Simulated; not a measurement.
# CH$_{4}$OZn (charge +1): single-point calculation

CH$_{4}$OZn (ZnMe(OH)), charge +1, multiplicity 2, computed with UKS PBE0-D4/def2-TZVP.

The geometry comes from this level: PBE0-D4/def2-TZVP.

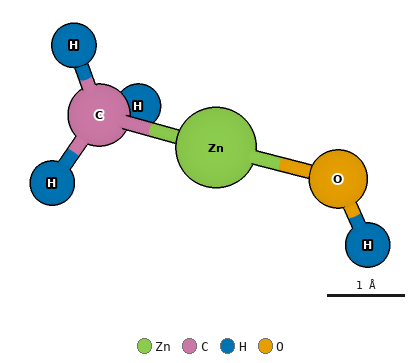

Figure 1. The input geometry (ball-and-stick view, seen at a tilt). Sticks mark near contacts.

**Input**
```yaml
crystal:
  periodic: [false, false, false]
  atoms:
    - {symbol: Zn, position_ang: [0.004996, 0.336324, -0.695369]}
    - {symbol: C, position_ang: [-0.059296, 0.075031, 1.362052]}
    - {symbol: H, position_ang: [1.006868, 0.036027, 1.583746]}
    - {symbol: H, position_ang: [-0.622749, -0.847620, 1.479907]}
    - {symbol: H, position_ang: [-0.586720, 1.008529, 1.575916]}
    - {symbol: O, position_ang: [-0.141748, 0.039943, -2.446704]}
    - {symbol: H, position_ang: [0.398670, -0.648224, -2.859539]}
basis:
  gaussian: {orbitals: def2-TZVP, initial_orbitals: start.molden}
total_charge: 1
magnetization: {spin_polarized: true, initial_magnetization: 1}
hamiltonian: {xc: pbe0, dispersion: d4}
scf: {omitted_lower_state_checks: [starts]}
output: {orbitals: {seedname: orbitals}}
```

Hardware: 4 threads of Arm Neoverse V2, 23 GiB of memory available, shared host.

Run as:
```bash
dft run in.yaml --threads 4 --pin off --events-out ev --progress --plain --max-ram 3916MiB
```

**Log**
```
Functional definition: PBE0
  name "PBE0"
  cite "Adamo & Barone, J. Chem. Phys. 110, 6158 (1999) doi:10.1063/1.478522"
  cite "Perdew, Burke & Ernzerhof, Phys. Rev. Lett. 77, 3865 (1996) doi:10.1103/PhysRevLett.77.3865"
  parent pbe
  parameter a = 0.25
  parameter kappa = 0.804
  parameter beta = 0.06672455060314922
  exchange = (1 - a)*pbe_x(kappa = kappa, mu = beta*pi^2/3) + a*exact_x
  correlation = pbe_c(beta = beta)
these checks for a lower state are left out or cut short: starts
1048 factors; their error is unknown
mean field evaluation 1: about -51550.5623 eV, gradient 2.1e-1 eV
mean field evaluation 2: about -51550.6424 eV, gradient 6.8e-5 eV
mean field evaluation 4: about -51550.6424 eV, gradient 3.5e-5 eV
mean field -51550.64241595 eV, -1894.4511665059 hartree, gradient 1.0e-5 eV, S^2 0.772580; 0 other end points of the search recorded, 0 dependent functions left out
reference -51550.64244735 eV, -1894.4511676595 hartree; 24, 23 occupied and 110, 111 virtual orbitals, 1048 factors
Total energy: -51550.69661598 eV, -1894.4531583200 hartree
Checks for a lower state left out: starts
```

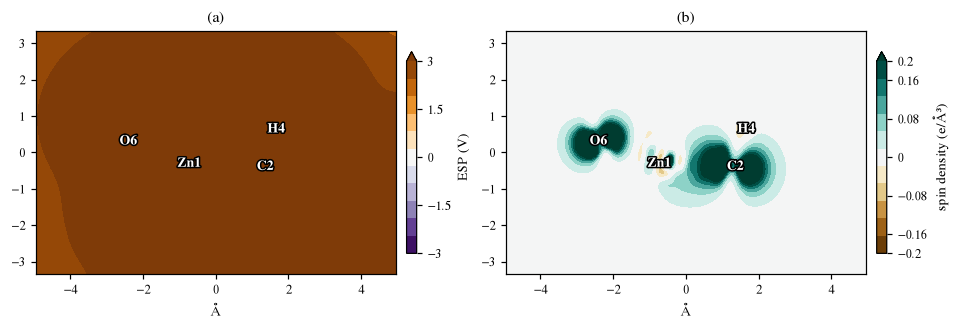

Figure 2. (a) electrostatic potential; (b) spin density on the plane of atoms C2, Zn1 and O6. The unpaired spin (1 electron) lies mostly on C2 (about 0.5), O6 (about 0.3) and Zn1 (about 0.1), in electrons by Hirshfeld's partition. The potential has no marked negative region in this plane.

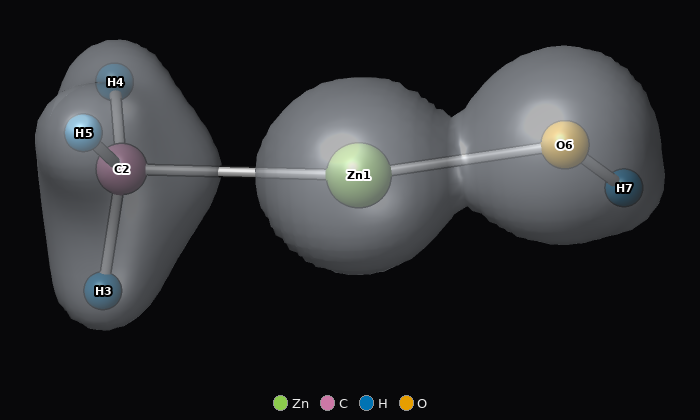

Figure 3. Isosurface of the total electron density at 0.6 e/Å³ (grey), seen from the side. At this value the surface falls into two separate pieces. It is pinched off along the C–Zn (2.07 Å) contacts. On the grid the lowest density along these lines, outside the cores, is 0.86 e/Å³ (Zn–O, 1.78 Å), 0.51 e/Å³ (C–Zn, 2.07 Å), 2.4 e/Å³ (O–H, 0.97 Å) and 1.9 e/Å³ (C–H, 1.09 Å).

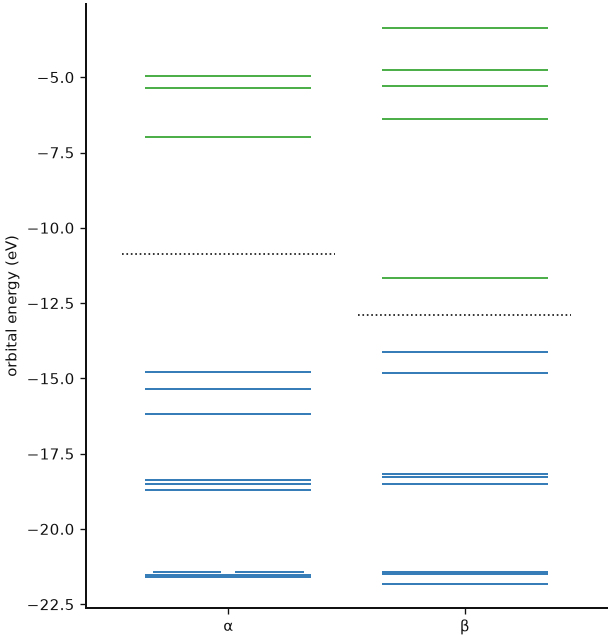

Figure 4. Orbital energies near the frontier for α and β spins; the dotted line parts filled from empty levels, and levels within 0.02 eV of each other stand side by side. α: highest filled −14.79 eV, lowest empty −6.97 eV, 7.82 eV apart; β: highest filled −14.13 eV, lowest empty −11.66 eV, 2.47 eV apart.

**Results in brief**

| quantity | value |
| --- | --- |
| outcome | converged |
| total energy | −51550.6966 eV |
| mean-field energy | −51550.6424 eV |
| dispersion energy | −0.0542 eV |
| ⟨S²⟩ | 0.773 |
| SCF solution under orbital rotations | stable |
| HOMO (either spin) | −14.13 eV |
| LUMO (either spin) | −11.66 eV |
| wall time | 2.3 s (CPU time 8.6 s) |
| peak memory | 0.39 GiB |
